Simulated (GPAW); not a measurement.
# The L₃ edge of Rh

Rhodium (Rh) in the cubic space group Fm3̄m; a = 3.796 Å. The absorbing Rh atom has 12 Rh at 2.68 Å as nearest neighbours. The Rh L₃ edge was computed with PBE in GPAW, from dipole transitions into the empty bands. One of the 16 atoms of the repeated cell carries a core hole, and the excited electron sits in the lowest empty state. Each line is drawn as a Gaussian of 2.13 eV full width that widens to 3.5 eV at 25 eV.

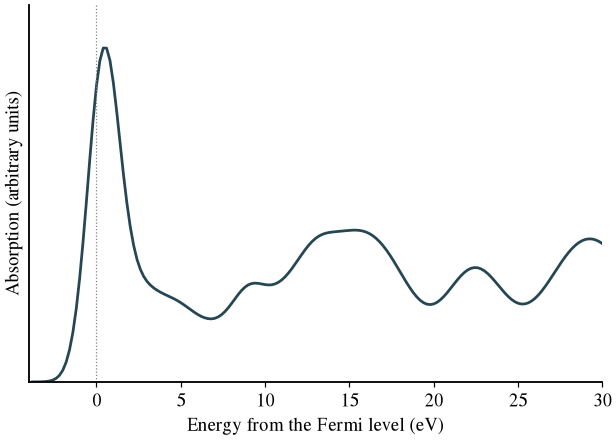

The strongest maximum lies 0.5 eV above the Fermi level; further maxima stand at 15.3 eV, 22.5 eV and 29.2 eV (45 %, 34 % and 43 % of its height). It climbs through half its greatest height at −0.7 eV. Only the L₃ part is shown: the L₂ edge isn't added. The cell is small for a core hole: its images are 6.6 Å away.

Wall times of the underlying runs (GPAW, PBE, Rh, cutoff 430 eV), all on 4 MPI ranks of Arm Neoverse V2, shared host:

| run | atoms | k-mesh | spectrum's k-mesh | empty bands | core hole | wall time |
| --- | --- | --- | --- | --- | --- | --- |
| SCF | 1 | 11×11×11 | – | – | – | 4.8 s |
| core-level spectrum | 16 | 5×5×5 | 5×5×5 | 213 | XCH | 4.4 min |
